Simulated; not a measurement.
# SiN (doublet): the correlation ladder at distance Si1–N2 = 2.174 Å, cc-pVDZ

Aim: climb from Hartree-Fock through coupled cluster and multireference methods for SiN (doublet) at one geometry and basis, and see what each rung misses.

Method: cc-pVDZ, core rule «outside noble gas», up to 6 orbitals frozen; program: unnamed code, Gaussian basis.

To be run: UHF; CCSD(T) on ROHF; CCSD(T) on UHF; BCCD(T) on ROHF; CISD; CCSDT(Q) on ROHF; CCSDT(Q) on UHF; CASSCF and MRCISD+Q, 3 electrons in 3 orbitals; CASSCF and NEVPT2, 3 electrons in 3 orbitals; CASSCF and MRCISD+Q, 9 electrons in 8 orbitals; CASSCF and NEVPT2, 9 electrons in 8 orbitals.

24 further runs of the same task are left out: 6 for a known fault of the program, 14 that didn't finish, 4 set aside as unsound or not needed.

## (1) The geometry

The geometry derives from a PBE0/def2-TZVP stationary point (not a proven minimum). One bond is set to the value named and the two fragments are kept rigid.

2 atoms, charge 0, spin multiplicity 2.

Atoms are counted from 1 here; the program's logs count them from 0.

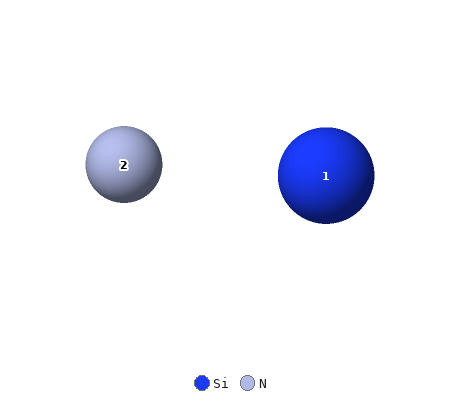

The structure; silicon blue, nitrogen light blue; atoms are numbered from 1 in the order of the file.

In the tables R marks a restricted open-shell determinant and U an unrestricted one; 'pair' is the active space of 3 electrons in 3 orbitals; 'valence' is the active space of 9 electrons in 8 orbitals; energies count from the table's Hartree-Fock row.

## (2) UHF

Contents of in.yaml:

```yaml
crystal:
  periodic: [false, false, false]
  atoms:
    - {symbol: Si, position_ang: [0.000000, 0.000000, 0.000000]}
    - {symbol: N, position_ang: [0.000000, 0.000000, 2.174000]}
basis:
  gaussian: {orbitals: cc-pVDZ}
magnetization: {spin_polarized: true, initial_magnetization: 1}
hamiltonian: {xc: hf}
output: {orbitals: {seedname: orbitals}}
```

The run is started by

```console
dft run in.yaml --threads 1 --pin off --events-out ev --progress --plain --max-ram 2393MiB
```

Standard output:

```text
Functional definition: HF
  name "HF"
  cite "Fock, Z. Phys. 61, 126 (1930) doi:10.1007/BF01340294"
  parent pbe
  exchange = exact_x
  correlation = 0
321 factors; integrals over basis functions are off by at most 7.7e-4 eV
mean field evaluation 1: about -9332.8718 eV, gradient 2.5e1 eV
mean field evaluation 2: about -9332.8832 eV, gradient 2.5e1 eV
mean field evaluation 4: about -9337.6554 eV, gradient 2.9e0 eV
mean field evaluation 8: about -9337.6783 eV, gradient 1.2e0 eV
mean field evaluation 16: about -9340.2315 eV, gradient 2.4e-3 eV
mean field evaluation 32: about -9340.1615 eV, gradient 5.3e-1 eV
mean field evaluation 64: about -9340.1357 eV, gradient 2.3e-1 eV
mean field evaluation 96: about -9336.9297 eV, gradient 1.1e1 eV
mean field evaluation 128: about -9340.2086 eV, gradient 4.8e-1 eV
mean field evaluation 160: about -9337.3609 eV, gradient 1.1e0 eV
mean field evaluation 192: about -9337.8181 eV, gradient 1.7e-1 eV
mean field evaluation 224: about -9337.8269 eV, gradient 1.6e-1 eV
mean field evaluation 256: about -9319.4044 eV, gradient 2.5e1 eV
mean field -9340.23155867 eV, -343.2471787447 hartree, gradient 5.6e-6 eV, S^2 1.884507; 7 other end points of the search recorded, 0 dependent functions left out
reference -9340.23155867 eV, -343.2471787447 hartree; 11, 10 occupied and 21, 22 virtual orbitals, 321 factors
Total energy: -9340.23155867 eV, -343.2471787447 hartree
```

Run time: 0.78 s. Hardware: 1 thread of Arm Neoverse V1, shared host.

From the report: ⟨S²⟩ of the determinant 1.885 (pure doublet: 0.75). The determinant is far from a pure spin state, so its energy mixes those of several spin states (harmless only where they are near-degenerate, as at dissociation).

## (3) CCSD(T) on ROHF

Contents of in.yaml:

```yaml
crystal:
  periodic: [false, false, false]
  atoms:
    - {symbol: Si, position_ang: [0.000000, 0.000000, 0.000000]}
    - {symbol: N, position_ang: [0.000000, 0.000000, 2.174000]}
basis:
  gaussian: {orbitals: cc-pVDZ}
magnetization: {spin_polarized: false, initial_magnetization: 1}
correlation: {method: ccsd_t, electrons: outside_noble_gas}
```

Same command.

Standard output, shortened:

```text
Functional definition: HF
  name "HF"
  cite "Fock, Z. Phys. 61, 126 (1930) doi:10.1007/BF01340294"
  parent pbe
[...]
321 factors; integrals over basis functions are off by at most 7.7e-4 eV
[...]
mean field -9337.67239354 eV, -343.1531311609 hartree, gradient 1.9e-6 eV, S^2 0.750000; 18 other end points of the search recorded, 0 dependent functions left out
[...]
determinant -9337.67239354 eV, -343.1531311609 hartree, with singles and doubles -9345.30475030 eV, -343.4336150984 hartree
determinant -9337.52040310 eV, -343.1475456153 hartree, with singles and doubles -9344.61474622 eV, -343.4082579163 hartree
determinant -9337.22282375 eV, -343.1366097760 hartree, with singles and doubles -9344.61966942 eV, -343.4084388406 hartree
determinant -9336.68512292 eV, -343.1168496348 hartree, with singles and doubles -9342.65475086 eV, -343.3362294152 hartree
[...]
determinant -9337.67239354 eV, -343.1531311609 hartree, with singles and doubles -9345.35924626 eV, -343.4356177882 hartree
determinant -9336.09561048 eV, -343.0951854522 hartree, with singles and doubles -9344.60984827 eV, -343.4080779199 hartree
unrestricted determinant -9340.23155867 eV, -343.2471787447 hartree, S^2 1.8845
6 core orbitals not correlated: weight in the atoms' cores, before any rotation towards them, 1.000 or more for the frozen orbitals, at most 0.000 for the correlated occupied ones
reference -9337.67239354 eV, -343.1531311609 hartree; 5, 4 occupied and 21, 22 virtual orbitals, 321 factors
second order -7.05146712 eV of doubles, -0.07558923 eV of singles
cycle   1  -6.77996275 eV  change   -2.1e-1 eV  update   1.4e-1
[...]
cycle  23  -7.68683522 eV  change    8.8e-6 eV  update   2.1e-6
perturbative correction -0.53384953 eV, -0.0196186083 hartree
WARN: these amplitudes may be one of several solutions (largest doubles amplitude 0.26, level shift 1.71 eV)
Total energy: -9345.89307828 eV, -343.4552357531 hartree
```

It took 4.2 s on 1 thread of Arm Neoverse V1, shared host.

From the report: correlation -8.2207 eV; T1 0.093; largest double amplitude 0.26. The report flags that the cluster equations may have other roots.

## (4) CCSD(T) on UHF

in.yaml, as its differences from that of step 3:

```diff
@@ -7,3 +7,3 @@
   gaussian: {orbitals: cc-pVDZ}
-magnetization: {spin_polarized: false, initial_magnetization: 1}
+magnetization: {spin_polarized: true, initial_magnetization: 1}
 correlation: {method: ccsd_t, electrons: outside_noble_gas}
```

Launched as before.

Standard output, shortened:

```text
Functional definition: HF
  name "HF"
  cite "Fock, Z. Phys. 61, 126 (1930) doi:10.1007/BF01340294"
  parent pbe
[...]
321 factors; integrals over basis functions are off by at most 7.7e-4 eV
[...]
mean field -9340.23155867 eV, -343.2471787447 hartree, gradient 6.3e-6 eV, S^2 1.884508; 20 other end points of the search recorded, 0 dependent functions left out
determinant -9340.23155867 eV, -343.2471787447 hartree, with singles and doubles -9345.53334035 eV, -343.4420156279 hartree
determinant -9340.16552589 eV, -343.2447520849 hartree, with singles and doubles -9344.96358310 eV, -343.4210774350 hartree
determinant -9339.28065935 eV, -343.2122338392 hartree, with singles and doubles -9344.97982513 eV, -343.4216743186 hartree
determinant -9338.89220225 eV, -343.1979583041 hartree, with singles and doubles -9344.23142321 eV, -343.3941710554 hartree
[...]
determinant -9337.37727805 eV, -343.1422858668 hartree, with singles and doubles -9342.13994933 eV, -343.3173108082 hartree
determinant -9336.80167958 eV, -343.1211330132 hartree, with singles and doubles -9342.65668677 eV, -343.3363005586 hartree
determinant -9337.82597692 eV, -343.1587752460 hartree, with singles and doubles -9345.29645366 eV, -343.4333102024 hartree
6 core orbitals not correlated: weight in the atoms' cores, before any rotation towards them, 1.000 or more for the frozen orbitals, at most 0.000 for the correlated occupied ones
reference -9340.23155867 eV, -343.2471787447 hartree; 5, 4 occupied and 21, 22 virtual orbitals, 321 factors
second order -4.09878291 eV of doubles, -0.00000000 eV of singles
cycle   1  -5.30190309 eV  change   -1.2e-4 eV  update   8.3e-3
[...]
cycle  13  -5.34476079 eV  change    6.6e-6 eV  update   5.7e-6
perturbative correction -0.22276948 eV, -0.0081866275 hartree
Total energy: -9345.79908894 eV, -343.4517817085 hartree
```

Wall time 3.9 s (1 thread of Arm Neoverse V1, shared host).

From the report: ⟨S²⟩ of the determinant 1.885 (pure doublet: 0.75); correlation -5.5675 eV; T1 0.065; largest double amplitude 0.13. The determinant is far from a pure spin state, so its energy mixes those of several spin states (harmless only where they are near-degenerate, as at dissociation).

## (5) BCCD(T) on ROHF

Contents of in.yaml:

```yaml
crystal:
  periodic: [false, false, false]
  atoms:
    - {symbol: Si, position_ang: [0.000000, 0.000000, 0.000000]}
    - {symbol: N, position_ang: [0.000000, 0.000000, 2.174000]}
basis:
  gaussian: {orbitals: cc-pVDZ}
magnetization: {spin_polarized: false, initial_magnetization: 1}
correlation: {method: bccd_t, electrons: outside_noble_gas}
```

Same command.

Standard output, shortened:

```text
Functional definition: HF
  name "HF"
  cite "Fock, Z. Phys. 61, 126 (1930) doi:10.1007/BF01340294"
  parent pbe
[...]
321 factors; integrals over basis functions are off by at most 7.7e-4 eV
[...]
mean field -9337.67239354 eV, -343.1531311609 hartree, gradient 1.9e-6 eV, S^2 0.750000; 18 other end points of the search recorded, 0 dependent functions left out
[...]
determinant -9337.67239354 eV, -343.1531311609 hartree, with singles and doubles -9345.30475030 eV, -343.4336150984 hartree
determinant -9337.52040310 eV, -343.1475456153 hartree, with singles and doubles -9344.61474622 eV, -343.4082579163 hartree
determinant -9337.22282375 eV, -343.1366097760 hartree, with singles and doubles -9344.61966942 eV, -343.4084388406 hartree
determinant -9336.68512292 eV, -343.1168496348 hartree, with singles and doubles -9342.65475086 eV, -343.3362294152 hartree
[...]
determinant -9337.67239354 eV, -343.1531311609 hartree, with singles and doubles -9345.35924626 eV, -343.4356177882 hartree
determinant -9336.09561048 eV, -343.0951854522 hartree, with singles and doubles -9344.60984827 eV, -343.4080779199 hartree
unrestricted determinant -9340.23155867 eV, -343.2471787447 hartree, S^2 1.8845
6 core orbitals not correlated: weight in the atoms' cores, before any rotation towards them, 1.000 or more for the frozen orbitals, at most 0.000 for the correlated occupied ones
reference -9337.67239354 eV, -343.1531311609 hartree; 5, 4 occupied and 21, 22 virtual orbitals, 321 factors
second order -7.05146712 eV of doubles, -0.07558923 eV of singles
cycle   1  -7.58221026 eV  change    1.0e-1 eV  update   7.4e-2
[...]
cycle  21  -7.82540005 eV  change    1.4e-6 eV  update   2.7e-6
perturbative correction -0.32684906 eV, -0.0120114813 hartree
WARN: these amplitudes may be one of several solutions (largest doubles amplitude 0.15, level shift 1.71 eV)
Total energy: -9345.82464265 eV, -343.4527207899 hartree
```

It took 4.6 s on 1 thread of Arm Neoverse V1, shared host.

From the report: correlation -8.1522 eV; largest double amplitude 0.15. The report flags that the cluster equations may have other roots.

## (6) CISD

in.yaml, as its differences from that of step 5:

```diff
@@ -8,2 +8,2 @@
 magnetization: {spin_polarized: false, initial_magnetization: 1}
-correlation: {method: bccd_t, electrons: outside_noble_gas}
+correlation: {active_space: {ras: {orbitals: [4, 1, 21], electrons: 9, max_holes: 2, max_particles: 2}, fixed_orbitals: true}}
```

Same command.

Standard output, shortened:

```text
Functional definition: HF
  name "HF"
  cite "Fock, Z. Phys. 61, 126 (1930) doi:10.1007/BF01340294"
  parent pbe
[...]
321 factors; integrals over basis functions are off by at most 7.7e-4 eV
[...]
mean field -9337.67239354 eV, -343.1531311609 hartree, gradient 1.9e-6 eV, S^2 0.750000; 16 other end points of the search recorded, 0 dependent functions left out
reference -9337.67239354 eV, -343.1531311609 hartree; 11, 10 occupied and 21, 22 virtual orbitals, 321 factors
state -9344.48173865 eV, -343.4033699784 hartree
Total energy: -9344.48173865 eV, -343.4033699784 hartree
```

Wall time 1.4 s (1 thread of Arm Neoverse V1, shared host).

From the report: 5,126 determinants.

## (7) CCSDT(Q) on ROHF

in.yaml, as its differences from that of step 6:

```diff
@@ -8,2 +8,2 @@
 magnetization: {spin_polarized: false, initial_magnetization: 1}
-correlation: {active_space: {ras: {orbitals: [4, 1, 21], electrons: 9, max_holes: 2, max_particles: 2}, fixed_orbitals: true}}
+correlation: {method: ccsdt_q, electrons: outside_noble_gas}
```

The command is unchanged.

Standard output, shortened:

```text
Functional definition: HF
  name "HF"
  cite "Fock, Z. Phys. 61, 126 (1930) doi:10.1007/BF01340294"
  parent pbe
[...]
572 factors; integrals over basis functions are off by at most 2.4e-7 eV
[...]
mean field -9337.67241477 eV, -343.1531319410 hartree, gradient 2.3e-6 eV, S^2 0.750000; 16 other end points of the search recorded, 0 dependent functions left out
[...]
determinant -9337.67241477 eV, -343.1531319410 hartree, with singles and doubles -9345.30476704 eV, -343.4336157135 hartree
determinant -9337.52044209 eV, -343.1475470481 hartree, with singles and doubles -9344.61482494 eV, -343.4082608093 hartree
determinant -9337.22288118 eV, -343.1366118865 hartree, with singles and doubles -9344.61971904 eV, -343.4084406639 hartree
determinant -9336.68516280 eV, -343.1168511004 hartree, with singles and doubles -9342.65480217 eV, -343.3362313008 hartree
[...]
determinant -9337.67241477 eV, -343.1531319410 hartree, with singles and doubles -9345.35926615 eV, -343.4356185192 hartree
determinant -9336.09568813 eV, -343.0951883057 hartree, with singles and doubles -9344.60987560 eV, -343.4080789243 hartree
[...]
unrestricted determinant -9340.23157644 eV, -343.2471793979 hartree, S^2 1.8845
6 core orbitals not correlated: weight in the atoms' cores, before any rotation towards them, 1.000 or more for the frozen orbitals, at most 0.000 for the correlated occupied ones
reference -9337.67241477 eV, -343.1531319410 hartree; 5, 4 occupied and 21, 22 virtual orbitals, 572 factors
second order -7.05151416 eV of doubles, -0.07558742 eV of singles
cycle   1  -6.77996902 eV  change   -2.1e-1 eV  update   1.6e-1
[...]
cycle  36  -8.26760207 eV  change    3.3e-7 eV  update   6.2e-7
perturbative correction -0.09440215 eV, -0.0034692149 hartree
WARN: these amplitudes may be one of several solutions (largest doubles amplitude 0.34, level shift 1.71 eV)
Total energy: -9346.03441898 eV, -343.4604299279 hartree
```

Wall time 13 s (1 thread of Arm Neoverse V1, shared host).

From the report: correlation -8.3620 eV; T1 0.070; largest double amplitude 0.34. The report flags that the cluster equations may have other roots.

## (8) CCSDT(Q) on UHF

in.yaml, as its differences from that of step 7:

```diff
@@ -7,3 +7,3 @@
   gaussian: {orbitals: cc-pVDZ}
-magnetization: {spin_polarized: false, initial_magnetization: 1}
+magnetization: {spin_polarized: true, initial_magnetization: 1}
 correlation: {method: ccsdt_q, electrons: outside_noble_gas}
```

Launched as before.

Standard output, shortened:

```text
Functional definition: HF
  name "HF"
  cite "Fock, Z. Phys. 61, 126 (1930) doi:10.1007/BF01340294"
  parent pbe
[...]
572 factors; integrals over basis functions are off by at most 2.4e-7 eV
[...]
mean field -9340.23157644 eV, -343.2471793979 hartree, gradient 5.8e-6 eV, S^2 1.884508; 20 other end points of the search recorded, 0 dependent functions left out
determinant -9340.23157644 eV, -343.2471793979 hartree, with singles and doubles -9345.53336573 eV, -343.4420165604 hartree
determinant -9340.16554592 eV, -343.2447528211 hartree, with singles and doubles -9344.96361126 eV, -343.4210784699 hartree
determinant -9339.28069767 eV, -343.2122352475 hartree, with singles and doubles -9344.97986370 eV, -343.4216757359 hartree
determinant -9338.89223928 eV, -343.1979596651 hartree, with singles and doubles -9344.23147015 eV, -343.3941727805 hartree
[...]
determinant -9337.37733921 eV, -343.1422881144 hartree, with singles and doubles -9342.14001838 eV, -343.3173133457 hartree
determinant -9336.80172066 eV, -343.1211345229 hartree, with singles and doubles -9342.65673916 eV, -343.3363024839 hartree
determinant -9337.82599862 eV, -343.1587760434 hartree, with singles and doubles -9345.29647487 eV, -343.4333109820 hartree
6 core orbitals not correlated: weight in the atoms' cores, before any rotation towards them, 1.000 or more for the frozen orbitals, at most 0.000 for the correlated occupied ones
reference -9340.23157644 eV, -343.2471793979 hartree; 5, 4 occupied and 21, 22 virtual orbitals, 572 factors
second order -4.09879471 eV of doubles, -0.00000000 eV of singles
cycle   1  -4.75997397 eV  change   -6.6e-1 eV  update   9.6e-2
[...]
cycle  49  -5.73521783 eV  change   -4.7e-7 eV  update   1.6e-7
perturbative correction -0.06262832 eV, -0.0023015484 hartree
Total energy: -9346.02942260 eV, -343.4602463142 hartree
```

Wall time 13 s (1 thread of Arm Neoverse V1, shared host).

From the report: ⟨S²⟩ of the determinant 1.885 (pure doublet: 0.75); correlation -5.7978 eV; T1 0.097; largest double amplitude 0.34. The determinant is far from a pure spin state, so its energy mixes those of several spin states (harmless only where they are near-degenerate, as at dissociation).

## (9) CASSCF and MRCISD+Q, 3 electrons in 3 orbitals

Contents of in.yaml:

```yaml
crystal:
  periodic: [false, false, false]
  atoms:
    - {symbol: Si, position_ang: [0.000000, 0.000000, 0.000000]}
    - {symbol: N, position_ang: [0.000000, 0.000000, 2.174000]}
basis:
  gaussian: {orbitals: cc-pVDZ}
magnetization: {spin_polarized: false, initial_magnetization: 1}
correlation: {method: fic_mrcisd_q, electrons: outside_noble_gas, active_space: {window: {electrons: 3, orbitals: 3}}}
```

The command is unchanged.

Standard output, shortened:

```text
Functional definition: HF
  name "HF"
  cite "Fock, Z. Phys. 61, 126 (1930) doi:10.1007/BF01340294"
  parent pbe
[...]
321 factors; integrals over basis functions are off by at most 7.7e-4 eV
[...]
mean field -9337.67239354 eV, -343.1531311609 hartree, gradient 1.9e-6 eV, S^2 0.750000; 16 other end points of the search recorded, 0 dependent functions left out
reference -9337.67239354 eV, -343.1531311609 hartree; 11, 10 occupied and 21, 22 virtual orbitals, 321 factors
state -9339.97457609 eV, -343.2377348091 hartree
contracted CI cycle   1: correlation 0.00000000 eV, 0.0000000000 hartree, residual 1.85e1 eV
contracted CI cycle   2: correlation -5.03133315 eV, -0.1848980830 hartree, residual 3.00e0 eV
contracted CI cycle   3: correlation -5.22109428 eV, -0.1918716757 hartree, residual 1.08e0 eV
[...]
contracted CI cycle   8: correlation -5.67663483 eV, -0.2086124821 hartree, residual 1.33e-1 eV
contracted CI cycle   9: correlation -5.67710452 eV, -0.2086297429 hartree, residual 6.97e-2 eV
contracted CI cycle  10: correlation -5.67725540 eV, -0.2086352879 hartree, residual 4.02e-2 eV
contracted CI cycle  11: correlation -5.67730082 eV, -0.2086369568 hartree, residual 1.97e-2 eV
contracted CI cycle  12: correlation -5.67731120 eV, -0.2086373384 hartree, residual 9.09e-3 eV
contracted CI cycle  13: correlation -5.67731410 eV, -0.2086374449 hartree, residual 5.44e-3 eV
contracted CI cycle  14: correlation -5.67731502 eV, -0.2086374787 hartree, residual 3.21e-3 eV
contracted CI cycle  15: correlation -5.67731529 eV, -0.2086374886 hartree, residual 1.41e-3 eV
state -9337.94026441 eV, -343.1629752338 hartree; corrected -9345.08374251 eV, -343.4254932118 hartree
state -9339.97457609 eV, -343.2377348091 hartree; corrected -9345.87117736 eV, -343.4544309090 hartree
Total energy: -9345.87117736 eV, -343.4544309090 hartree
```

Wall time 2.2 s (1 thread of Arm Neoverse V1, shared host).

From the report: 5 determinants; active occupations 1.47, 1.00, 0.53.

## (10) CASSCF and NEVPT2, 3 electrons in 3 orbitals

in.yaml, as its differences from that of step 9:

```diff
@@ -8,2 +8,2 @@
 magnetization: {spin_polarized: false, initial_magnetization: 1}
-correlation: {method: fic_mrcisd_q, electrons: outside_noble_gas, active_space: {window: {electrons: 3, orbitals: 3}}}
+correlation: {method: sc_nevpt2, electrons: outside_noble_gas, active_space: {window: {electrons: 3, orbitals: 3}}}
```

Same command.

Standard output, shortened:

```text
Functional definition: HF
  name "HF"
  cite "Fock, Z. Phys. 61, 126 (1930) doi:10.1007/BF01340294"
  parent pbe
[...]
321 factors; integrals over basis functions are off by at most 7.7e-4 eV
[...]
mean field -9337.67239354 eV, -343.1531311609 hartree, gradient 1.9e-6 eV, S^2 0.750000; 16 other end points of the search recorded, 0 dependent functions left out
reference -9337.67239354 eV, -343.1531311609 hartree; 11, 10 occupied and 21, 22 virtual orbitals, 321 factors
state -9339.97457609 eV, -343.2377348091 hartree
state -9339.97457609 eV, -343.2377348091 hartree; corrected -9344.69212113 eV, -343.4111013916 hartree
state -9337.94026441 eV, -343.1629752338 hartree
state -9337.94026441 eV, -343.1629752338 hartree; corrected -9342.71360415 eV, -343.3383922337 hartree
state -9339.97457609 eV, -343.2377348091 hartree; corrected -9344.69212113 eV, -343.4111013916 hartree
Total energy: -9344.69212113 eV, -343.4111013916 hartree
```

Run time: 1.8 s. Hardware: 1 thread of Arm Neoverse V1, shared host.

From the report: 5 determinants; active occupations 1.47, 1.00, 0.53.

(Continued in part 2 of 2.)
